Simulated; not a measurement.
# LiPH₂ (triplet): PBE, r2SCAN, PBE0, B3LYP over a scan of the scale of all distances, 6-31G

Aim: run LiPH₂ (triplet) with these functionals over a scan of the scale of all distances, and hold them against the top wave-function level at the same points.

The runs use an electronic-structure code, Gaussian basis; 6-31G, all electrons in the functionals.

Plan: PBE, r2SCAN, PBE0, B3LYP, at 0.894; 1.000; 1.136; 1.320; 1.500; 1.732; 2.006; 2.423.

34 further runs of the same task are left out: 19 for a known fault of the program, 11 that didn't finish, 4 set aside as unsound or not needed. Runs told in other sessions of the task aren't counted.

### 1 What is computed

The geometry derives from a PBE0/def2-TZVP stationary point (not a proven minimum). All distances are scaled together.

4 atoms, charge 0, spin multiplicity 3.

Atoms are counted from 1 here; the program's logs count them from 0.

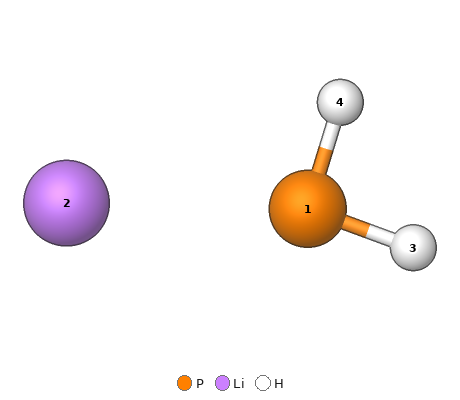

The structure; phosphorus orange, lithium purple, hydrogen white; atoms are numbered from 1 in the order of the file.

No dispersion term is added. B3LYP takes the VWN-RPA correlation.

The geometry shown and the zero of energy belong to the point 1.000. The yardstick, FCI, and other wave-function levels (R restricted, U unrestricted, valence and pair active spaces) come from earlier runs.

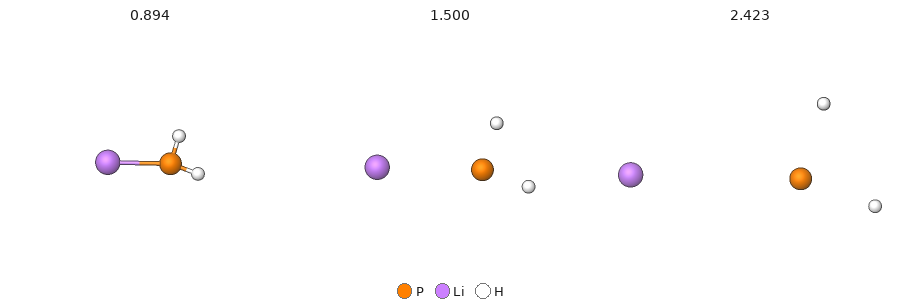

Three points of the scan; sticks are drawn by distance.

### 2 PBE, 0.894

in.yaml

```yaml
crystal:
  periodic: [false, false, false]
  atoms:
    - {symbol: P, position_ang: [0.000000, 0.024421, 0.437127]}
    - {symbol: Li, position_ang: [0.000000, -0.000995, -2.304238]}
    - {symbol: H, position_ang: [0.000000, 0.450842, 1.642173]}
    - {symbol: H, position_ang: [0.000000, -1.194429, 0.792755]}
basis:
  gaussian: {orbitals: 6-31G}
magnetization: {spin_polarized: true, initial_magnetization: 2}
hamiltonian: {xc: {name: PBE}}
output: {orbitals: {seedname: orbitals}}
```

Launch:

```bash
$ dft run in.yaml --threads 1 --pin off --events-out ev --progress --plain --max-ram 2393MiB
```

What it wrote (excerpt; [...] marks lines left out):

```text
Functional definition: PBE
  name "PBE"
  cite "Perdew, Burke & Ernzerhof, Phys. Rev. Lett. 77, 3865 (1996) doi:10.1103/PhysRevLett.77.3865"
  parent pbe
[...]
330 factors; integrals over basis functions are off by at most 1.8e-4 eV
[...]
mean field -9516.39978181 eV, -349.7212415339 hartree, gradient 3.6e-5 eV, S^2 2.001411; 0 other end points of the search recorded, 0 dependent functions left out
reference -9516.39982479 eV, -349.7212431134 hartree; 11, 9 occupied and 15, 17 virtual orbitals, 330 factors
Total energy: -9516.39982479 eV, -349.7212431134 hartree
```

Run time: 0.39 s. Hardware: 1 thread of AMD EPYC 9B45, shared host.

From the report: ⟨S²⟩ of the determinant 2.001 (pure triplet: 2.00).

### 3 PBE, 1.000

in.yaml

```yaml
crystal:
  periodic: [false, false, false]
  atoms:
    - {symbol: P, position_ang: [0.000000, 0.027316, 0.488956]}
    - {symbol: Li, position_ang: [0.000000, -0.001113, -2.577448]}
    - {symbol: H, position_ang: [0.000000, 0.504297, 1.836882]}
    - {symbol: H, position_ang: [0.000000, -1.336050, 0.886751]}
basis:
  gaussian: {orbitals: 6-31G}
magnetization: {spin_polarized: true, initial_magnetization: 2}
hamiltonian: {xc: {name: PBE}}
output: {orbitals: {seedname: orbitals}}
```

Same command.

What it wrote (excerpt; [...] marks lines left out):

```text
Functional definition: PBE
  name "PBE"
  cite "Perdew, Burke & Ernzerhof, Phys. Rev. Lett. 77, 3865 (1996) doi:10.1103/PhysRevLett.77.3865"
  parent pbe
[...]
330 factors; integrals over basis functions are off by at most 2.5e-4 eV
[...]
mean field -9517.28145674 eV, -349.7536424901 hartree, gradient 9.7e-6 eV, S^2 2.001569; 0 other end points of the search recorded, 0 dependent functions left out
reference -9517.28149947 eV, -349.7536440603 hartree; 11, 9 occupied and 15, 17 virtual orbitals, 330 factors
Total energy: -9517.28149947 eV, -349.7536440603 hartree
```

Run time: 0.39 s. Hardware: 1 thread of AMD EPYC 9B45, shared host.

From the report: ⟨S²⟩ of the determinant 2.002 (pure triplet: 2.00).

### 4 PBE, 1.136

in.yaml

```yaml
crystal:
  periodic: [false, false, false]
  atoms:
    - {symbol: P, position_ang: [0.000000, 0.031031, 0.555454]}
    - {symbol: Li, position_ang: [0.000000, -0.001264, -2.927981]}
    - {symbol: H, position_ang: [0.000000, 0.572881, 2.086698]}
    - {symbol: H, position_ang: [0.000000, -1.517753, 1.007349]}
basis:
  gaussian: {orbitals: 6-31G}
magnetization: {spin_polarized: true, initial_magnetization: 2}
hamiltonian: {xc: {name: PBE}}
output: {orbitals: {seedname: orbitals}}
```

Launched as before.

What it wrote (excerpt; [...] marks lines left out):

```text
Functional definition: PBE
  name "PBE"
  cite "Perdew, Burke & Ernzerhof, Phys. Rev. Lett. 77, 3865 (1996) doi:10.1103/PhysRevLett.77.3865"
  parent pbe
[...]
330 factors; integrals over basis functions are off by at most 2.8e-4 eV
[...]
mean field -9517.02516075 eV, -349.7442237861 hartree, gradient 7.1e-5 eV, S^2 2.002183; 1 other end points of the search recorded, 0 dependent functions left out
reference -9517.02520358 eV, -349.7442253603 hartree; 11, 9 occupied and 15, 17 virtual orbitals, 330 factors
Total energy: -9517.02520358 eV, -349.7442253603 hartree
```

Run time: 0.42 s. Hardware: 1 thread of AMD EPYC 9B45, shared host.

From the report: ⟨S²⟩ of the determinant 2.002 (pure triplet: 2.00).

From 1.000: +24.7 kJ/mol.

### 5 PBE, 1.320

in.yaml

```yaml
crystal:
  periodic: [false, false, false]
  atoms:
    - {symbol: P, position_ang: [0.000000, 0.036057, 0.645422]}
    - {symbol: Li, position_ang: [0.000000, -0.001469, -3.402231]}
    - {symbol: H, position_ang: [0.000000, 0.665672, 2.424684]}
    - {symbol: H, position_ang: [0.000000, -1.763586, 1.170511]}
basis:
  gaussian: {orbitals: 6-31G}
magnetization: {spin_polarized: true, initial_magnetization: 2}
hamiltonian: {xc: {name: PBE}}
output: {orbitals: {seedname: orbitals}}
```

Launched as before.

What it wrote (excerpt; [...] marks lines left out):

```text
Functional definition: PBE
  name "PBE"
  cite "Perdew, Burke & Ernzerhof, Phys. Rev. Lett. 77, 3865 (1996) doi:10.1103/PhysRevLett.77.3865"
  parent pbe
[...]
330 factors; integrals over basis functions are off by at most 2.9e-4 eV
[...]
mean field -9515.76036173 eV, -349.6977432796 hartree, gradient 3.8e-5 eV, S^2 2.005478; 1 other end points of the search recorded, 0 dependent functions left out
reference -9515.76040570 eV, -349.6977448955 hartree; 11, 9 occupied and 15, 17 virtual orbitals, 330 factors
Total energy: -9515.76040570 eV, -349.6977448955 hartree
```

Wall time 0.51 s (1 thread of AMD EPYC 9B45, shared host).

From the report: ⟨S²⟩ of the determinant 2.005 (pure triplet: 2.00).

From 1.000: +146.8 kJ/mol.

### 6 PBE, 1.500

in.yaml

```yaml
crystal:
  periodic: [false, false, false]
  atoms:
    - {symbol: P, position_ang: [0.000000, 0.040974, 0.733434]}
    - {symbol: Li, position_ang: [0.000000, -0.001669, -3.866172]}
    - {symbol: H, position_ang: [0.000000, 0.756446, 2.755323]}
    - {symbol: H, position_ang: [0.000000, -2.004075, 1.330127]}
basis:
  gaussian: {orbitals: 6-31G}
magnetization: {spin_polarized: true, initial_magnetization: 2}
hamiltonian: {xc: {name: PBE}}
output: {orbitals: {seedname: orbitals}}
```

Launched as before.

What it wrote (excerpt; [...] marks lines left out):

```text
Functional definition: PBE
  name "PBE"
  cite "Perdew, Burke & Ernzerhof, Phys. Rev. Lett. 77, 3865 (1996) doi:10.1103/PhysRevLett.77.3865"
  parent pbe
[...]
330 factors; integrals over basis functions are off by at most 2.1e-4 eV
[...]
mean field -9514.30151359 eV, -349.6441315992 hartree, gradient 5.5e-5 eV, S^2 2.022659; 6 other end points of the search recorded, 0 dependent functions left out
reference -9514.30155961 eV, -349.6441332903 hartree; 11, 9 occupied and 15, 17 virtual orbitals, 330 factors
Total energy: -9514.30155961 eV, -349.6441332903 hartree
```

Run time: 0.87 s. Hardware: 1 thread of AMD EPYC 9B45, shared host.

From the report: ⟨S²⟩ of the determinant 2.023 (pure triplet: 2.00).

From 1.000: +287.5 kJ/mol.

### 7 PBE, 1.732

in.yaml

```yaml
crystal:
  periodic: [false, false, false]
  atoms:
    - {symbol: P, position_ang: [0.000000, 0.047311, 0.846872]}
    - {symbol: Li, position_ang: [0.000000, -0.001928, -4.464140]}
    - {symbol: H, position_ang: [0.000000, 0.873443, 3.181480]}
    - {symbol: H, position_ang: [0.000000, -2.314038, 1.535853]}
basis:
  gaussian: {orbitals: 6-31G}
magnetization: {spin_polarized: true, initial_magnetization: 2}
hamiltonian: {xc: {name: PBE}}
output: {orbitals: {seedname: orbitals}}
```

Same command.

What it wrote (excerpt; [...] marks lines left out):

```text
Functional definition: PBE
  name "PBE"
  cite "Perdew, Burke & Ernzerhof, Phys. Rev. Lett. 77, 3865 (1996) doi:10.1103/PhysRevLett.77.3865"
  parent pbe
[...]
330 factors; integrals over basis functions are off by at most 2.5e-4 eV
[...]
mean field -9512.66290467 eV, -349.5839138322 hartree, gradient 9.1e-6 eV, S^2 2.437651; 10 other end points of the search recorded, 0 dependent functions left out
reference -9512.66295222 eV, -349.5839155796 hartree; 11, 9 occupied and 15, 17 virtual orbitals, 330 factors
Total energy: -9512.66295222 eV, -349.5839155796 hartree
```

Wall time 2.1 s (1 thread of AMD EPYC 9B45, shared host).

From the report: ⟨S²⟩ of the determinant 2.438 (pure triplet: 2.00).

From 1.000: +445.6 kJ/mol.

### 8 PBE, 2.006

in.yaml

```yaml
crystal:
  periodic: [false, false, false]
  atoms:
    - {symbol: P, position_ang: [0.000000, 0.054796, 0.980846]}
    - {symbol: Li, position_ang: [0.000000, -0.002233, -5.170361]}
    - {symbol: H, position_ang: [0.000000, 1.011620, 3.684785]}
    - {symbol: H, position_ang: [0.000000, -2.680116, 1.778823]}
basis:
  gaussian: {orbitals: 6-31G}
magnetization: {spin_polarized: true, initial_magnetization: 2}
hamiltonian: {xc: {name: PBE}}
output: {orbitals: {seedname: orbitals}}
```

Launched as before.

What it wrote (excerpt; [...] marks lines left out):

```text
Functional definition: PBE
  name "PBE"
  cite "Perdew, Burke & Ernzerhof, Phys. Rev. Lett. 77, 3865 (1996) doi:10.1103/PhysRevLett.77.3865"
  parent pbe
[...]
333 factors; integrals over basis functions are off by at most 3.2e-4 eV
[...]
mean field -9511.72260323 eV, -349.5493583915 hartree, gradient 7.6e-6 eV, S^2 3.547007; 14 other end points of the search recorded, 0 dependent functions left out
reference -9511.72265727 eV, -349.5493603776 hartree; 11, 9 occupied and 15, 17 virtual orbitals, 333 factors
Total energy: -9511.72265727 eV, -349.5493603776 hartree
```

Run time: 3.6 s. Hardware: 1 thread of AMD EPYC 9B45, shared host.

From the report: ⟨S²⟩ of the determinant 3.547 (pure triplet: 2.00). The determinant of PBE (⟨S²⟩ 3.55) is far from a pure spin state, so its energy mixes those of several spin states; that is harmless only where they are near-degenerate.

From 1.000: +536.3 kJ/mol.

### 9 PBE, 2.423

in.yaml

```yaml
crystal:
  periodic: [false, false, false]
  atoms:
    - {symbol: P, position_ang: [0.000000, 0.066187, 1.184740]}
    - {symbol: Li, position_ang: [0.000000, -0.002697, -6.245156]}
    - {symbol: H, position_ang: [0.000000, 1.221912, 4.450765]}
    - {symbol: H, position_ang: [0.000000, -3.237249, 2.148598]}
basis:
  gaussian: {orbitals: 6-31G}
magnetization: {spin_polarized: true, initial_magnetization: 2}
hamiltonian: {xc: {name: PBE}}
output: {orbitals: {seedname: orbitals}}
```

The command is unchanged.

What it wrote (excerpt; [...] marks lines left out):

```text
Functional definition: PBE
  name "PBE"
  cite "Perdew, Burke & Ernzerhof, Phys. Rev. Lett. 77, 3865 (1996) doi:10.1103/PhysRevLett.77.3865"
  parent pbe
[...]
332 factors; integrals over basis functions are off by at most 2.2e-4 eV
[...]
mean field -9511.35391078 eV, -349.5358091938 hartree, gradient 3.6e-5 eV, S^2 3.925587; 12 other end points of the search recorded, 0 dependent functions left out
reference -9511.35397139 eV, -349.5358114213 hartree; 11, 9 occupied and 15, 17 virtual orbitals, 332 factors
Total energy: -9511.35397139 eV, -349.5358114213 hartree
```

Run time: 3.3 s. Hardware: 1 thread of AMD EPYC 9B45, shared host.

From the report: ⟨S²⟩ of the determinant 3.926 (pure triplet: 2.00). The determinant of PBE (⟨S²⟩ 3.93) is far from a pure spin state, so its energy mixes those of several spin states; that is harmless only where they are near-degenerate.

From 1.000: +571.9 kJ/mol.

### 10 r2SCAN, 0.894

in.yaml

```yaml
crystal:
  periodic: [false, false, false]
  atoms:
    - {symbol: P, position_ang: [0.000000, 0.024421, 0.437127]}
    - {symbol: Li, position_ang: [0.000000, -0.000995, -2.304238]}
    - {symbol: H, position_ang: [0.000000, 0.450842, 1.642173]}
    - {symbol: H, position_ang: [0.000000, -1.194429, 0.792755]}
basis:
  gaussian: {orbitals: 6-31G}
magnetization: {spin_polarized: true, initial_magnetization: 2}
hamiltonian: {xc: {name: r2SCAN}}
output: {forces: true}
```

Launched as before.

What it wrote:

```text
Functional definition: r2SCAN
  name "r2SCAN"
  cite "Furness, Kaplan, Ning, Perdew & Sun, J. Phys. Chem. Lett. 11, 8208 (2020) doi:10.1021/acs.jpclett.0c02405"
  cite "Furness, Kaplan, Ning, Perdew & Sun, J. Phys. Chem. Lett. 11, 9248 (2020) doi:10.1021/acs.jpclett.0c03077"
  parent r2scan
  parameter k0 = 0.174
  parameter k1 = 0.065
  parameter a1 = 4.9479
  exchange = r2scan_x(k0 = k0, k1 = k1, a1 = a1)
  correlation = r2scan_c
330 factors; integrals over basis functions are off by at most 1.8e-4 eV
mean field evaluation 1: about -9520.3808 eV, gradient 5.0e0 eV
mean field evaluation 2: about -9520.5601 eV, gradient 3.8e0 eV
mean field evaluation 4: about -9520.6797 eV, gradient 4.1e-1 eV
mean field evaluation 8: about -9520.6736 eV, gradient 5.0e-3 eV
mean field evaluation 16: about -9519.2459 eV, gradient 6.7e-1 eV
mean field -9520.67361936 eV, -349.8783021671 hartree, gradient 3.9e-5 eV, S^2 2.002910; 0 other end points of the search recorded, 0 dependent functions left out
the calculation of the forces begins
reference -9520.67364145 eV, -349.8783029787 hartree; 11, 9 occupied and 15, 17 virtual orbitals, 330 factors
Total energy: -9520.67364145 eV, -349.8783029787 hartree
Atom 0 at     0.000000     0.024421     0.437127 Å, force     0.000000     3.114006    -5.850463 eV/Å
Atom 1 at     0.000000    -0.000995    -2.304238 Å, force    -0.000000     0.048947    -0.079831 eV/Å
Atom 2 at     0.000000     0.450842     1.642173 Å, force    -0.000000     2.063259     4.692033 eV/Å
Atom 3 at     0.000000    -1.194429     0.792755 Å, force    -0.000000    -5.226212     1.238261 eV/Å
Dipole moment:     0.000000     0.090935     0.966212 e Å
```

It took 0.84 s on 1 thread of AMD EPYC 9B45, shared host.

From the report: ⟨S²⟩ of the determinant 2.003 (pure triplet: 2.00).

### 11 r2SCAN, 1.000

in.yaml

```yaml
crystal:
  periodic: [false, false, false]
  atoms:
    - {symbol: P, position_ang: [0.000000, 0.027316, 0.488956]}
    - {symbol: Li, position_ang: [0.000000, -0.001113, -2.577448]}
    - {symbol: H, position_ang: [0.000000, 0.504297, 1.836882]}
    - {symbol: H, position_ang: [0.000000, -1.336050, 0.886751]}
basis:
  gaussian: {orbitals: 6-31G}
magnetization: {spin_polarized: true, initial_magnetization: 2}
hamiltonian: {xc: {name: r2SCAN}}
output: {forces: true}
```

Same command.

What it wrote:

```text
Functional definition: r2SCAN
  name "r2SCAN"
  cite "Furness, Kaplan, Ning, Perdew & Sun, J. Phys. Chem. Lett. 11, 8208 (2020) doi:10.1021/acs.jpclett.0c02405"
  cite "Furness, Kaplan, Ning, Perdew & Sun, J. Phys. Chem. Lett. 11, 9248 (2020) doi:10.1021/acs.jpclett.0c03077"
  parent r2scan
  parameter k0 = 0.174
  parameter k1 = 0.065
  parameter a1 = 4.9479
  exchange = r2scan_x(k0 = k0, k1 = k1, a1 = a1)
  correlation = r2scan_c
330 factors; integrals over basis functions are off by at most 2.5e-4 eV
mean field evaluation 1: about -9521.1681 eV, gradient 4.7e0 eV
mean field evaluation 2: about -9521.3153 eV, gradient 4.4e0 eV
mean field evaluation 4: about -9521.4889 eV, gradient 1.8e-1 eV
mean field evaluation 8: about -9521.4832 eV, gradient 1.8e-2 eV
mean field evaluation 16: about -9520.0864 eV, gradient 1.5e0 eV
mean field -9521.48318434 eV, -349.9080531313 hartree, gradient 7.0e-5 eV, S^2 2.003036; 0 other end points of the search recorded, 0 dependent functions left out
the calculation of the forces begins
reference -9521.48320547 eV, -349.9080539078 hartree; 11, 9 occupied and 15, 17 virtual orbitals, 330 factors
Total energy: -9521.48320547 eV, -349.9080539078 hartree
Atom 0 at     0.000000     0.027316     0.488956 Å, force    -0.000000     0.344385    -0.756590 eV/Å
Atom 1 at     0.000000    -0.001113    -2.577448 Å, force     0.000000     0.011452     0.037366 eV/Å
Atom 2 at     0.000000     0.504297     1.836882 Å, force     0.000000     0.296604     0.590532 eV/Å
Atom 3 at     0.000000    -1.336050     0.886751 Å, force     0.000000    -0.652441     0.128693 eV/Å
Dipole moment:     0.000000     0.045965     0.670556 e Å
```

Run time: 0.81 s. Hardware: 1 thread of AMD EPYC 9B45, shared host.

From the report: ⟨S²⟩ of the determinant 2.003 (pure triplet: 2.00).

### 12 r2SCAN, 1.136

in.yaml

```yaml
crystal:
  periodic: [false, false, false]
  atoms:
    - {symbol: P, position_ang: [0.000000, 0.031031, 0.555454]}
    - {symbol: Li, position_ang: [0.000000, -0.001264, -2.927981]}
    - {symbol: H, position_ang: [0.000000, 0.572881, 2.086698]}
    - {symbol: H, position_ang: [0.000000, -1.517753, 1.007349]}
basis:
  gaussian: {orbitals: 6-31G}
magnetization: {spin_polarized: true, initial_magnetization: 2}
hamiltonian: {xc: {name: r2SCAN}}
```

Launched as before.

What it wrote (excerpt; [...] marks lines left out):

```text
Functional definition: r2SCAN
  name "r2SCAN"
  cite "Furness, Kaplan, Ning, Perdew & Sun, J. Phys. Chem. Lett. 11, 8208 (2020) doi:10.1021/acs.jpclett.0c02405"
  cite "Furness, Kaplan, Ning, Perdew & Sun, J. Phys. Chem. Lett. 11, 9248 (2020) doi:10.1021/acs.jpclett.0c03077"
  parent r2scan
[...]
330 factors; integrals over basis functions are off by at most 2.8e-4 eV
[...]
mean field -9521.14534588 eV, -349.8956377971 hartree, gradient 3.2e-5 eV, S^2 2.003793; 1 other end points of the search recorded, 0 dependent functions left out
reference -9521.14536661 eV, -349.8956385587 hartree; 11, 9 occupied and 15, 17 virtual orbitals, 330 factors
Total energy: -9521.14536661 eV, -349.8956385587 hartree
```

Wall time 0.98 s (1 thread of AMD EPYC 9B45, shared host).

From the report: ⟨S²⟩ of the determinant 2.004 (pure triplet: 2.00).

From 1.000: +32.6 kJ/mol.

### 13 r2SCAN, 1.320

in.yaml

```yaml
crystal:
  periodic: [false, false, false]
  atoms:
    - {symbol: P, position_ang: [0.000000, 0.036057, 0.645422]}
    - {symbol: Li, position_ang: [0.000000, -0.001469, -3.402231]}
    - {symbol: H, position_ang: [0.000000, 0.665672, 2.424684]}
    - {symbol: H, position_ang: [0.000000, -1.763586, 1.170511]}
basis:
  gaussian: {orbitals: 6-31G}
magnetization: {spin_polarized: true, initial_magnetization: 2}
hamiltonian: {xc: {name: r2SCAN}}
```

Same command.

What it wrote (excerpt; [...] marks lines left out):

```text
Functional definition: r2SCAN
  name "r2SCAN"
  cite "Furness, Kaplan, Ning, Perdew & Sun, J. Phys. Chem. Lett. 11, 8208 (2020) doi:10.1021/acs.jpclett.0c02405"
  cite "Furness, Kaplan, Ning, Perdew & Sun, J. Phys. Chem. Lett. 11, 9248 (2020) doi:10.1021/acs.jpclett.0c03077"
  parent r2scan
[...]
330 factors; integrals over basis functions are off by at most 2.9e-4 eV
[...]
mean field -9519.78838945 eV, -349.8457705678 hartree, gradient 1.1e-5 eV, S^2 2.009979; 0 other end points of the search recorded, 0 dependent functions left out
reference -9519.78841094 eV, -349.8457713576 hartree; 11, 9 occupied and 15, 17 virtual orbitals, 330 factors
Total energy: -9519.78841094 eV, -349.8457713576 hartree
```

Run time: 0.93 s. Hardware: 1 thread of AMD EPYC 9B45, shared host.

From the report: ⟨S²⟩ of the determinant 2.010 (pure triplet: 2.00).

From 1.000: +163.5 kJ/mol.

### 14 r2SCAN, 1.500

in.yaml

```yaml
crystal:
  periodic: [false, false, false]
  atoms:
    - {symbol: P, position_ang: [0.000000, 0.040974, 0.733434]}
    - {symbol: Li, position_ang: [0.000000, -0.001669, -3.866172]}
    - {symbol: H, position_ang: [0.000000, 0.756446, 2.755323]}
    - {symbol: H, position_ang: [0.000000, -2.004075, 1.330127]}
basis:
  gaussian: {orbitals: 6-31G}
magnetization: {spin_polarized: true, initial_magnetization: 2}
hamiltonian: {xc: {name: r2SCAN}}
```

The command is unchanged.

What it wrote (excerpt; [...] marks lines left out):

```text
Functional definition: r2SCAN
  name "r2SCAN"
  cite "Furness, Kaplan, Ning, Perdew & Sun, J. Phys. Chem. Lett. 11, 8208 (2020) doi:10.1021/acs.jpclett.0c02405"
  cite "Furness, Kaplan, Ning, Perdew & Sun, J. Phys. Chem. Lett. 11, 9248 (2020) doi:10.1021/acs.jpclett.0c03077"
  parent r2scan
[...]
330 factors; integrals over basis functions are off by at most 2.1e-4 eV
[...]
mean field -9518.26397199 eV, -349.7897492597 hartree, gradient 2.5e-5 eV, S^2 2.085099; 6 other end points of the search recorded, 0 dependent functions left out
reference -9518.26399422 eV, -349.7897500765 hartree; 11, 9 occupied and 15, 17 virtual orbitals, 330 factors
Total energy: -9518.26399422 eV, -349.7897500765 hartree
```

Wall time 1.9 s (1 thread of AMD EPYC 9B45, shared host).

From the report: ⟨S²⟩ of the determinant 2.085 (pure triplet: 2.00).

From 1.000: +310.6 kJ/mol.

### 15 r2SCAN, 1.732

in.yaml

```yaml
crystal:
  periodic: [false, false, false]
  atoms:
    - {symbol: P, position_ang: [0.000000, 0.047311, 0.846872]}
    - {symbol: Li, position_ang: [0.000000, -0.001928, -4.464140]}
    - {symbol: H, position_ang: [0.000000, 0.873443, 3.181480]}
    - {symbol: H, position_ang: [0.000000, -2.314038, 1.535853]}
basis:
  gaussian: {orbitals: 6-31G}
magnetization: {spin_polarized: true, initial_magnetization: 2}
hamiltonian: {xc: {name: r2SCAN}}
```

Launched as before.

What it wrote (excerpt; [...] marks lines left out):

```text
Functional definition: r2SCAN
  name "r2SCAN"
  cite "Furness, Kaplan, Ning, Perdew & Sun, J. Phys. Chem. Lett. 11, 8208 (2020) doi:10.1021/acs.jpclett.0c02405"
  cite "Furness, Kaplan, Ning, Perdew & Sun, J. Phys. Chem. Lett. 11, 9248 (2020) doi:10.1021/acs.jpclett.0c03077"
  parent r2scan
[...]
330 factors; integrals over basis functions are off by at most 2.5e-4 eV
[...]
mean field -9516.85543132 eV, -349.7379863448 hartree, gradient 1.6e-5 eV, S^2 3.049751; 6 other end points of the search recorded, 0 dependent functions left out
reference -9516.85545265 eV, -349.7379871287 hartree; 11, 9 occupied and 15, 17 virtual orbitals, 330 factors
Total energy: -9516.85545265 eV, -349.7379871287 hartree
```

Wall time 2.1 s (1 thread of AMD EPYC 9B45, shared host).

From the report: ⟨S²⟩ of the determinant 3.050 (pure triplet: 2.00). The determinant of r2SCAN (⟨S²⟩ 3.05) is far from a pure spin state, so its energy mixes those of several spin states; that is harmless only where they are near-degenerate.

From 1.000: +446.5 kJ/mol.

(Continued in part 2 of 3.)
